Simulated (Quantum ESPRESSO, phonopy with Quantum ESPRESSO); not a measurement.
# BeS (F-43m): phonons against volume, part 6 of 8

Which modes of BeS drive its thermal expansion?

What experiment has found for this phase:
- heat capacity C_P per formula unit 34.2 J/mol/K and bulk modulus 105 GPa near room temperature (given in “High-Throughput Prediction of Finite-Temperature Properties using the Quasi-Harmonic Approximation”, 2016, arXiv:1603.06924)

Quantum ESPRESSO 7.5; DFT LDA, scalar-relativistic, plane waves, GBRV ultrasoft pseudopotentials.

So far. Step 5 (Born charges and dielectric tensor): The Born charges sum to zero within 0.053 e; the rest is removed before use. Acoustic frequencies in this log differ from zero by the error of the sum rule, which ph.x does not impose. Step 7 (Forces on a displaced cell): At this level the gap is 2.80 eV on the k-mesh of the self-consistent run, which can miss the band edges.

The database entry behind the starting cell differs from later determinations by our own check (0.1 to 0.3 % short, probably kX units), so it need not match the best structure at ambient conditions.

## Step 8: Lattice dynamics at this volume, V/V0 1

This step: DFT LDA, scalar-relativistic, plane waves, GBRV ultrasoft pseudopotentials (phonopy with Quantum ESPRESSO 4.10.0 / 7.5).

The job ended after 67 s (8 threads of Arm Neoverse V2, shared host; 7.7 min of CPU time).

Numbers from this step:

| Quantity | Value |
| --- | --- |
| point group | -43m |
| highest frequency | 681.2 cm⁻¹ |
| Debye temperature from the second moment | 850 K |
| lowest frequency on the path | 0 cm⁻¹ |
| zero-point energy | 0.1551 eV/cell |
| Γ frequencies | 0, 0, 0, 593.5, 593.5, 593.5 cm⁻¹ (negative: imaginary) |

Phonopy, LO-TO term from ph.x's tensors. Phonon branches along the path, in cm⁻¹:

| point | branch 1 | branch 2 | branch 3 | branch 4 | branch 5 | branch 6 |
| --- | --- | --- | --- | --- | --- | --- |
| Γ | 0 | 0 | 0 | 594 | 594 | 681 |
| X | 229 | 229 | 377 | 542 | 542 | 675 |
| U | 212 | 288 | 352 | 554 | 564 | 639 |
| jump to K | 212 | 288 | 352 | 554 | 564 | 639 |
| Γ | 0 | 0 | 0 | 594 | 594 | 681 |
| L | 162 | 162 | 374 | 576 | 576 | 631 |
| W | 262 | 265 | 346 | 547 | 590 | 617 |
| X | 229 | 229 | 377 | 542 | 542 | 675 |

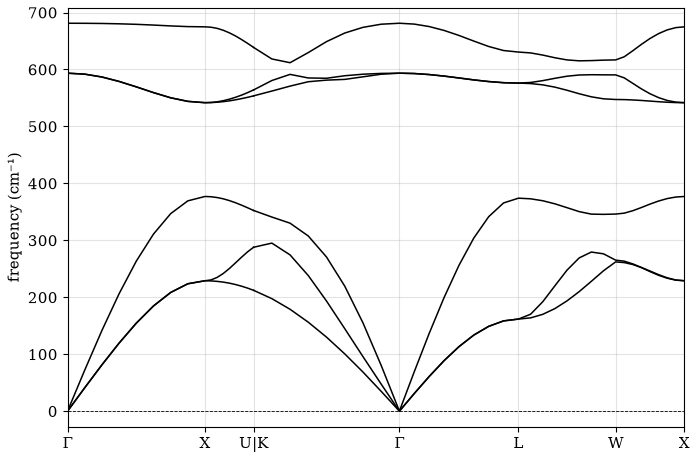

Phonon branches along the path.

Harmonic. Thermo, by row:

| T (K) | F_vib (meV/atom) | S (J/mol-atom/K) | C_V (J/mol-atom/K) |
| --- | --- | --- | --- |
| 0 | 77.57 | 0 | 0 |
| 50 | 77.51 | 0.448 | 1.374 |
| 100 | 76.77 | 2.675 | 5.593 |
| 150 | 74.61 | 5.707 | 9.554 |
| 200 | 70.82 | 8.94 | 12.97 |
| 250 | 65.35 | 12.14 | 15.67 |
| 300 | 58.26 | 15.18 | 17.69 |
| 350 | 49.65 | 18.03 | 19.18 |
| 400 | 39.62 | 20.67 | 20.29 |
| 450 | 28.27 | 23.11 | 21.13 |
| 500 | 15.7 | 25.37 | 21.76 |
| 550 | 2 | 27.46 | 22.26 |
| 600 | -12.74 | 29.42 | 22.65 |
| 650 | -28.47 | 31.25 | 22.96 |
| 700 | -45.11 | 32.96 | 23.22 |
| 750 | -62.6 | 34.57 | 23.43 |
| 800 | -80.91 | 36.08 | 23.6 |
| 850 | -99.99 | 37.52 | 23.75 |
| 900 | -119.8 | 38.88 | 23.87 |
| 950 | -140.3 | 40.17 | 23.98 |
| 1000 | -161.4 | 41.41 | 24.07 |

The modes has structure finer than the step of the table below, so its rows give means over 50 cm⁻¹, whole bins alone (the curve runs from -10 to 712 cm⁻¹). Peaks (cm⁻¹: height): Be 580.0: 0.0497, 625.4: 0.0176; S 216.9: 0.0133, 348.5: 0.0229, 580.0: 0.0104.

Phonopy on the run's constants, 21x21x21 mesh, Gaussian sigma 5.2 cm⁻¹. Table of modes by wavenumber; means over each step; values in 1/cm⁻¹/cell:

| wavenumber (cm⁻¹) | Be | S |
| --- | --- | --- |
| 50 | 1.5e-4 | 5.3e-4 |
| 100 | 6.1e-4 | 0.00227 |
| 150 | 0.00195 | 0.00770 |
| 200 | 0.00297 | 0.0127 |
| 250 | 0.00186 | 0.00988 |
| 300 | 7.0e-4 | 0.00536 |
| 350 | 4.1e-4 | 0.0127 |
| 400 | 1.5e-6 | 2.2e-4 |
| 450 | 0 | 0 |
| 500 | 4.0e-7 | 0 |
| 550 | 0.0177 | 0.00407 |
| 600 | 0.0195 | 0.00334 |
| 650 | 0.0131 | 0.00108 |

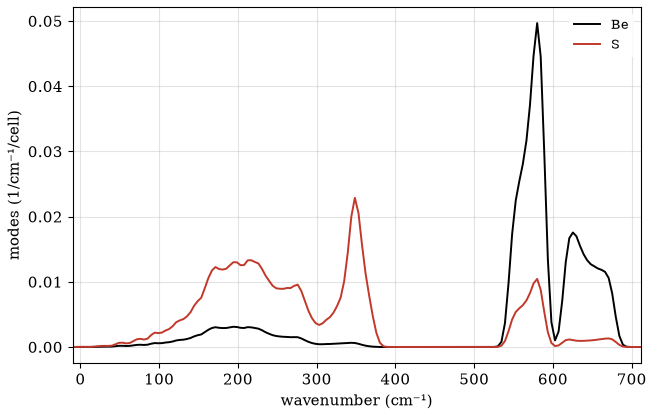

Modes, plotted against wavenumber.

No LO-TO term. Modes at Γ, with each element's share of the kinetic energy:

| mode | frequency (cm⁻¹) | symmetry | Be % | S % |
| --- | --- | --- | --- | --- |
| 1 | 0.0 | T2 | 22 | 78 |
| 2 | 0.0 | T2 | 22 | 78 |
| 3 | 0.0 | T2 | 22 | 78 |
| 4 | 593.5 | T2 | 78 | 22 |
| 5 | 593.5 | T2 | 78 | 22 |
| 6 | 593.5 | T2 | 78 | 22 |

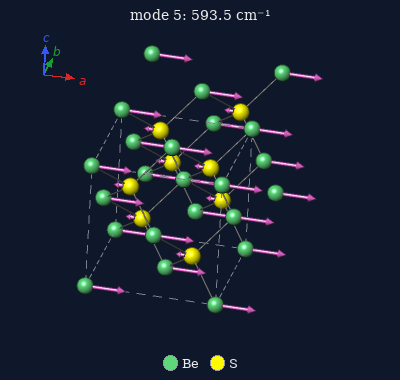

Displacement patterns of mode 5 at Γ; arrows are exaggerated. Bonds to atoms that aren't drawn are left out. 1×2×1 conventional cells are drawn. Some periodic images of atoms are drawn too.

No mode is imaginary beyond numerical noise along the path.

The time given is that of the 2 pw.x runs on displaced cells behind this step.

## Step 9: Ground state at this cell, V/V0 1.015

A tight ground state at this cell gives the energy of this member; its pressure is the stress at this cutoff, which can carry an offset from the finite basis.

This step: DFT LDA, scalar-relativistic, plane waves, GBRV ultrasoft pseudopotentials (Quantum ESPRESSO 7.5).

System of this step: BeS. Symmetry: F-43m, No. 216, cubic system. Conventional cell: a = 4.821 Å, b = 4.821 Å, c = 4.821 Å, α = 90.00°, β = 90.00°, γ = 90.00°. Nearest to Be lie 4 S at 2.09 Å. Nearest to S lie 4 Be at 2.09 Å. Farther neighbours and most contacts between anions are not listed.

Contents of scf.in:

```
 &control
    calculation='scf',
    prefix='x',
    outdir='./tmp',
    pseudo_dir='./pseudo',
    tprnfor=.true.,
    tstress=.true.,
 /
 &system
    ibrav=0,
    nat=2,
    ntyp=2,
    ecutwfc=45.0,
    ecutrho=270.0,
    occupations='fixed',
    nbnd=7,
 /
 &electrons
    conv_thr=1.0d-12,
    mixing_beta=0.7,
    electron_maxstep=100,
 /
ATOMIC_SPECIES
 Be      9.0122  Be.upf
 S      32.0600  S.upf
CELL_PARAMETERS angstrom
     0.000000000    2.410650508    2.410650508
     2.410650508    0.000000000    2.410650508
     2.410650508    2.410650508    0.000000000
ATOMIC_POSITIONS crystal
 Be     0.000000000   0.000000000   0.000000000
 S      0.250000000   0.250000000   0.250000000
K_POINTS automatic
 6 6 6 0 0 0
```

On the command line:

```sh
> OMP_NUM_THREADS=1 mpirun -n 8 pw.x -nk 8 -in scf.in > scf.out
```

The program printed:

```text
[banner, memory and clock lines left out]
Program PWSCF v.7.5

     Message from routine setup:
     using ibrav=0 with symmetry is DISCOURAGED, use correct ibrav instead

     G-vector sticks info

     bravais-lattice index     =            0
     lattice parameter (alat)  =       6.4424  a.u.
     unit-cell volume          =     189.0729 (a.u.)^3
     number of atoms/cell      =            2
     number of atomic types    =            2
     number of electrons       =        10.00
[...]
atom    2 type  2   force =     0.00000000    0.00000000   -0.00000000

     Total force =     0.000000     Total SCF correction =     0.000000

     Computing stress (Cartesian axis) and pressure

          total   stress  (Ry/bohr**3)                   (kbar)     P=      -14.88
  -0.00010116   0.00000000   0.00000000          -14.88        0.00        0.00
   0.00000000  -0.00010116  -0.00000000            0.00      -14.88       -0.00
   0.00000000  -0.00000000  -0.00010116            0.00       -0.00      -14.88

     XML data file, charge density, pseudopotentials, collected wavefunctions
[key lines of the parts left out:]
!    total energy              =     -52.24968428 Ry
convergence has been achieved in   9 iterations
```

It took 1.4 s on 8 MPI ranks.

At this level the gap is 2.86 eV on the k-mesh of the self-consistent run, which can miss the band edges.

## Step 10: Born charges and dielectric tensor

In a polar crystal the Born charges and ε∞ give the long-range dipole term that a finite supercell misses. They are those of this k-mesh and were not tested on a denser one; where the gap is small they converge slowly, and the LO modes with them.

Contents of ph.in:

```
phonons
 &inputph
    prefix='x',
    outdir='./tmp',
    fildyn='x.dyn',
    tr2_ph=1.0d-18,
    epsil=.true.,
 /
0.000000000 0.000000000 0.000000000
```

scf.in is that of step 9.

On the command line:

```sh
> OMP_NUM_THREADS=1 mpirun -n 8 ph.x -nk 8 -in ph.in > ph.out
```

The program printed:

```text
[banner, memory and clock lines left out]
Program PHONON v.7.5

     ./tmp/x.save/

     IMPORTANT: XC functional enforced from input :
     Exchange-correlation= PZ
                           (   1   1   0   0   0   0   0)
     Any further DFT definition will be discarded
     Please, verify this is what you really want

     G-vector sticks info

     Reading collected, re-writing distributed wavefunctions in ./tmp/

     Number and degeneracy of irreps per q-point
       N         xq(1)         xq(2)         xq(3)   N irreps
[...]
freq (    1) =      -0.312892 [THz] =     -10.436948 [cm-1]
     freq (    2) =      -0.312892 [THz] =     -10.436948 [cm-1]
     freq (    3) =      -0.312892 [THz] =     -10.436948 [cm-1]
     freq (    4) =      17.407033 [THz] =     580.636112 [cm-1]
     freq (    5) =      17.407033 [THz] =     580.636112 [cm-1]
     freq (    6) =      17.407033 [THz] =     580.636112 [cm-1]
 **************************************************************************

     Mode symmetry, T_d (-43m)  point group:

     freq (   1-   3) =        -10.4  [cm-1]   --> T_2  G_15 P_4   I+R
     freq (   4-   6) =        580.6  [cm-1]   --> T_2  G_15 P_4   I+R
```

The job ended after 12 s (8 MPI ranks; 94 s of CPU time).

The Born charges sum to zero within 0.051 e; the rest is removed before use. Acoustic frequencies in this log differ from zero by the error of the sum rule, which ph.x does not impose.

## Step 11: Forces on a displaced cell

One atom (for the harmonic constants) or a pair of atoms (for the cubic ones) is moved by a few hundredths of an ångström; the forces on all atoms give a column of force constants. The threshold is tight because the forces are small.

System of this step: BeS. The structure is monoclinic, space group Cm (No. 8). The conventional cell has a = 11.810 Å, b = 6.818 Å, c = 6.818 Å, α = 90.00°, β = 125.26°, γ = 90.00°. Nearest to Be lie 4 S at 2.07 to 2.10 Å. Nearest to Be lie 4 S at 2.09 Å. Nearest to Be lie 4 S at 2.09 Å. Farther neighbours and most contacts between anions are not listed.

Contents of disp-00001.in:

```
 &control
    calculation='scf',
    prefix='x',
    outdir='./tmp',
    pseudo_dir='./pseudo',
    tprnfor=.true.,
    disk_io='none',
 /
 &system
    ibrav=0,
    nat=16,
    ntyp=2,
    ecutwfc=45.0,
    ecutrho=270.0,
    occupations='fixed',
    nbnd=42,
 /
 &electrons
    conv_thr=1.0d-11,
    mixing_beta=0.7,
    electron_maxstep=100,
 /
ATOMIC_SPECIES
 Be      9.0122  Be.upf
 S      32.0600  S.upf
CELL_PARAMETERS angstrom
     0.000000000    4.821301016    4.821301016
     4.821301016    0.000000000    4.821301016
     4.821301016    4.821301016    0.000000000
ATOMIC_POSITIONS crystal
 Be     0.002933261   0.000000000   0.000000000
 Be     0.500000000   0.000000000   0.000000000
 Be     0.000000000   0.500000000   0.000000000
 Be     0.500000000   0.500000000   0.000000000
 Be     0.000000000   0.000000000   0.500000000
 Be     0.500000000   0.000000000   0.500000000
 Be     0.000000000   0.500000000   0.500000000
 Be     0.500000000   0.500000000   0.500000000
 S      0.125000000   0.125000000   0.125000000
 S      0.625000000   0.125000000   0.125000000
 S      0.125000000   0.625000000   0.125000000
 S      0.625000000   0.625000000   0.125000000
 S      0.125000000   0.125000000   0.625000000
 S      0.625000000   0.125000000   0.625000000
 S      0.125000000   0.625000000   0.625000000
 S      0.625000000   0.625000000   0.625000000
K_POINTS automatic
 3 3 3 0 0 0
```

On the command line:

```sh
> OMP_NUM_THREADS=1 mpirun -n 4 pw.x -nk 4 -in disp-00001.in > disp-00001.out
```

The program printed:

```text
[banner, memory and clock lines left out]
Program PWSCF v.7.5

     Message from routine setup:
     using ibrav=0 with symmetry is DISCOURAGED, use correct ibrav instead

     G-vector sticks info

     bravais-lattice index     =            0
     lattice parameter (alat)  =      12.8848  a.u.
     unit-cell volume          =    1512.5834 (a.u.)^3
     number of atoms/cell      =           16
     number of atomic types    =            2
     number of electrons       =        80.00
[...]
atom    1 type  1   force =    -0.00023034   -0.00541702   -0.00541702
     atom    2 type  1   force =     0.00000358    0.00078625    0.00078625
     atom    3 type  1   force =     0.00037751   -0.00054193    0.00041091
[...]
atom   15 type  2   force =    -0.00001881   -0.00000856   -0.00000856
     atom   16 type  2   force =     0.00001835   -0.00000833   -0.00000833

     Total force =     0.009135     Total SCF correction =     0.000001
     Message from routine punch:
     Nothing written, as per user request (disk_io='none')
[key lines of the parts left out:]
!    total energy              =    -417.99733031 Ry
convergence has been achieved in  17 iterations
```

It took 61 s on 4 MPI ranks; 4.1 min of CPU time.

## Step 12: Phonons, V/V0 1.015

This step: DFT LDA, scalar-relativistic, plane waves, GBRV ultrasoft pseudopotentials (phonopy with Quantum ESPRESSO 4.10.0 / 7.5).

Wall time 61 s (8 threads); 7.6 min of CPU time.

Phonopy, LO-TO term from ph.x's tensors. Phonon branches along the path, in cm⁻¹:

| point | branch 1 | branch 2 | branch 3 | branch 4 | branch 5 | branch 6 |
| --- | --- | --- | --- | --- | --- | --- |
| Γ | 0 | 0 | 0 | 581 | 581 | 671 |
| X | 230 | 230 | 371 | 527 | 527 | 665 |
| U | 213 | 287 | 347 | 539 | 551 | 628 |
| jump to K | 213 | 287 | 347 | 539 | 551 | 628 |
| Γ | 0 | 0 | 0 | 581 | 581 | 671 |
| L | 162 | 162 | 369 | 562 | 562 | 620 |
| W | 262 | 265 | 340 | 532 | 580 | 604 |
| X | 230 | 230 | 371 | 527 | 527 | 665 |

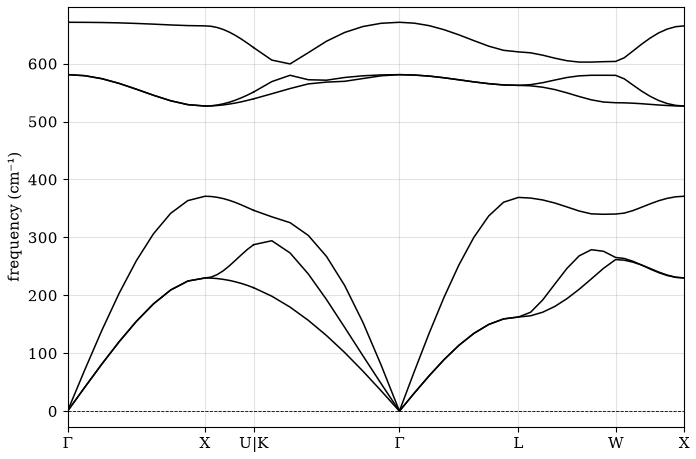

Phonon branches along the path.

No mode is imaginary beyond numerical noise along the path. The highest zone-centre mode (no LO–TO term) moved by -2.1 % for a volume change of +1.5 %.

The time given is that of the 2 pw.x runs on displaced cells behind this step.

## Step 13: Self-consistent run, V/V0 0.985

A tight ground state at this cell gives the energy of this member; its pressure is the stress at this cutoff, which can carry an offset from the finite basis.

This step: DFT LDA, scalar-relativistic, plane waves, GBRV ultrasoft pseudopotentials (Quantum ESPRESSO 7.5).

System of this step: BeS. Symmetry: F-43m, No. 216, cubic system. The conventional cell has a = 4.773 Å, b = 4.773 Å, c = 4.773 Å, α = 90.00°, β = 90.00°, γ = 90.00°. Nearest to Be lie 4 S at 2.07 Å. Nearest to S lie 4 Be at 2.07 Å. Farther neighbours and most contacts between anions are not listed.

scf.in, as its differences from that of step 10:

```diff
@@ -26,5 +26,5 @@
 CELL_PARAMETERS angstrom
-     0.000000000    2.410650508    2.410650508
-     2.410650508    0.000000000    2.410650508
-     2.410650508    2.410650508    0.000000000
+     0.000000000    2.386662344    2.386662344
+     2.386662344    0.000000000    2.386662344
+     2.386662344    2.386662344    0.000000000
 ATOMIC_POSITIONS crystal
```

On the command line:

```sh
> OMP_NUM_THREADS=1 mpirun -n 8 pw.x -nk 8 -in scf.in > scf.out
```

The program printed:

```text
[banner, memory and clock lines left out]
Program PWSCF v.7.5

     Message from routine setup:
     using ibrav=0 with symmetry is DISCOURAGED, use correct ibrav instead

     G-vector sticks info

     bravais-lattice index     =            0
     lattice parameter (alat)  =       6.3783  a.u.
     unit-cell volume          =     183.4846 (a.u.)^3
     number of atoms/cell      =            2
     number of atomic types    =            2
     number of electrons       =        10.00
[...]
atom    2 type  2   force =     0.00000000    0.00000000    0.00000000

     Total force =     0.000000     Total SCF correction =     0.000000

     Computing stress (Cartesian axis) and pressure

          total   stress  (Ry/bohr**3)                   (kbar)     P=       15.76
   0.00010716   0.00000000  -0.00000000           15.76        0.00       -0.00
   0.00000000   0.00010716   0.00000000            0.00       15.76        0.00
  -0.00000000   0.00000000   0.00010716           -0.00        0.00       15.76

     XML data file, charge density, pseudopotentials, collected wavefunctions
[key lines of the parts left out:]
!    total energy              =     -52.24966574 Ry
convergence has been achieved in  10 iterations
```

The job ended after 1.5 s (8 MPI ranks).

The run ends at a pressure of 1.58 GPa.

## Step 14: Zone-centre response

In a polar crystal the Born charges and ε∞ give the long-range dipole term that a finite supercell misses. They are those of this k-mesh and were not tested on a denser one; where the gap is small they converge slowly, and the LO modes with them.

ph.in is that of step 10.

scf.in is that of step 13.

On the command line:

```sh
> OMP_NUM_THREADS=1 mpirun -n 8 ph.x -nk 8 -in ph.in > ph.out
```

The program printed:

```text
[banner, memory and clock lines left out]
Program PHONON v.7.5

     ./tmp/x.save/

     IMPORTANT: XC functional enforced from input :
     Exchange-correlation= PZ
                           (   1   1   0   0   0   0   0)
     Any further DFT definition will be discarded
     Please, verify this is what you really want

     G-vector sticks info

     Reading collected, re-writing distributed wavefunctions in ./tmp/

     Number and degeneracy of irreps per q-point
       N         xq(1)         xq(2)         xq(3)   N irreps
[...]
freq (    1) =       0.080434 [THz] =       2.683002 [cm-1]
     freq (    2) =       0.080434 [THz] =       2.683002 [cm-1]
     freq (    3) =       0.080434 [THz] =       2.683002 [cm-1]
     freq (    4) =      18.177788 [THz] =     606.345755 [cm-1]
     freq (    5) =      18.177788 [THz] =     606.345755 [cm-1]
     freq (    6) =      18.177788 [THz] =     606.345755 [cm-1]
 **************************************************************************

     Mode symmetry, T_d (-43m)  point group:

     freq (   1-   3) =          2.7  [cm-1]   --> T_2  G_15 P_4   I+R
     freq (   4-   6) =        606.3  [cm-1]   --> T_2  G_15 P_4   I+R
```

The job ended after 12 s (8 MPI ranks; 92 s of CPU time).

The Born charges sum to zero within 0.055 e; the rest is removed before use. Acoustic frequencies in this log differ from zero by the error of the sum rule, which ph.x does not impose.

## Step 15: A displaced supercell

One atom (for the harmonic constants) or a pair of atoms (for the cubic ones) is moved by a few hundredths of an ångström; the forces on all atoms give a column of force constants. The threshold is tight because the forces are small.

System of this step: BeS. It takes space group Cm (No. 8, monoclinic). Conventional cell: a = 11.692 Å, b = 6.751 Å, c = 6.751 Å, α = 90.00°, β = 125.26°, γ = 90.00°. Nearest to Be lie 4 S at 2.05 to 2.08 Å. Be has 4 S at 2.07 Å nearest. Nearest to Be lie 4 S at 2.07 Å. Nearest to Be lie 4 S at 2.07 Å. Farther neighbours and most contacts between anions are not listed.

disp-00001.in, as its differences from that of step 11:

```diff
@@ -26,7 +26,7 @@
 CELL_PARAMETERS angstrom
-     0.000000000    4.821301016    4.821301016
-     4.821301016    0.000000000    4.821301016
-     4.821301016    4.821301016    0.000000000
+     0.000000000    4.773324689    4.773324689
+     4.773324689    0.000000000    4.773324689
+     4.773324689    4.773324689    0.000000000
 ATOMIC_POSITIONS crystal
- Be     0.002933261   0.000000000   0.000000000
+ Be     0.002962743   0.000000000   0.000000000
  Be     0.500000000   0.000000000   0.000000000
```

On the command line:

```sh
> OMP_NUM_THREADS=1 mpirun -n 4 pw.x -nk 4 -in disp-00001.in > disp-00001.out
```

The program printed:

```text
[banner, memory and clock lines left out]
Program PWSCF v.7.5

     Message from routine setup:
     using ibrav=0 with symmetry is DISCOURAGED, use correct ibrav instead

     G-vector sticks info

     bravais-lattice index     =            0
     lattice parameter (alat)  =      12.7566  a.u.
     unit-cell volume          =    1467.8765 (a.u.)^3
     number of atoms/cell      =           16
     number of atomic types    =            2
     number of electrons       =        80.00
[...]
atom    1 type  1   force =    -0.00025271   -0.00586749   -0.00586749
     atom    2 type  1   force =     0.00000342    0.00079599    0.00079599
     atom    3 type  1   force =     0.00038054   -0.00054435    0.00041751
[...]
atom   15 type  2   force =    -0.00001935   -0.00000963   -0.00000963
     atom   16 type  2   force =     0.00001874   -0.00000938   -0.00000938

     Total force =     0.009958     Total SCF correction =     0.000001
     Message from routine punch:
     Nothing written, as per user request (disk_io='none')
[key lines of the parts left out:]
!    total energy              =    -417.99716842 Ry
convergence has been achieved in  17 iterations
```

Elapsed: 58 s, on 4 MPI ranks; 3.9 min of CPU time.

## Step 16: Lattice dynamics at this volume, V/V0 0.985

This step: DFT LDA, scalar-relativistic, plane waves, GBRV ultrasoft pseudopotentials (phonopy with Quantum ESPRESSO 4.10.0 / 7.5).

Run time: 58 s. Hardware: 8 threads.

Phonopy, LO-TO term from ph.x's tensors. The phonon branches at the labelled points (cm⁻¹):

| point | branch 1 | branch 2 | branch 3 | branch 4 | branch 5 | branch 6 |
| --- | --- | --- | --- | --- | --- | --- |
| Γ | 0 | 0 | 0 | 606 | 606 | 691 |
| X | 228 | 228 | 383 | 557 | 557 | 685 |
| U | 211 | 288 | 358 | 568 | 577 | 650 |
| jump to K | 211 | 288 | 358 | 568 | 578 | 650 |
| Γ | 0 | 0 | 0 | 606 | 606 | 691 |
| L | 161 | 161 | 380 | 590 | 590 | 641 |
| W | 262 | 265 | 352 | 562 | 601 | 630 |
| X | 228 | 228 | 383 | 557 | 557 | 685 |

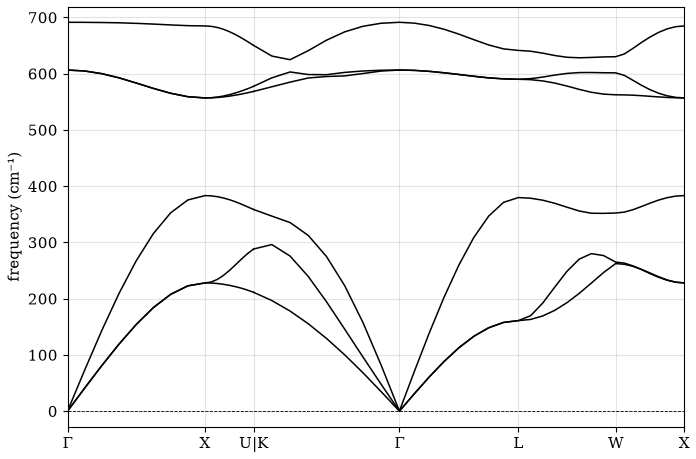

Phonon branches along the path.

No mode is imaginary beyond numerical noise along the path. The highest zone-centre mode (no LO–TO term) moved by +2.2 % for a volume change of -1.5 %.

The time given is that of the 2 pw.x runs on displaced cells behind this step.

[end of part 6 of 8]

[Logs are printed without paths, hosts, clocks, repeated set-up lines and the standing remarks that a program may print on its own settings, such as how far it seeks lower states.]

[Hosts, paths, dates, database ids (printed as entryN), source tags and the programs' standing remarks are cut or masked in the printed files.]

[A step with changed settings may run another functional than the one named; its input shows which.]

[Of the runs on displaced cells, only some may be shown.]
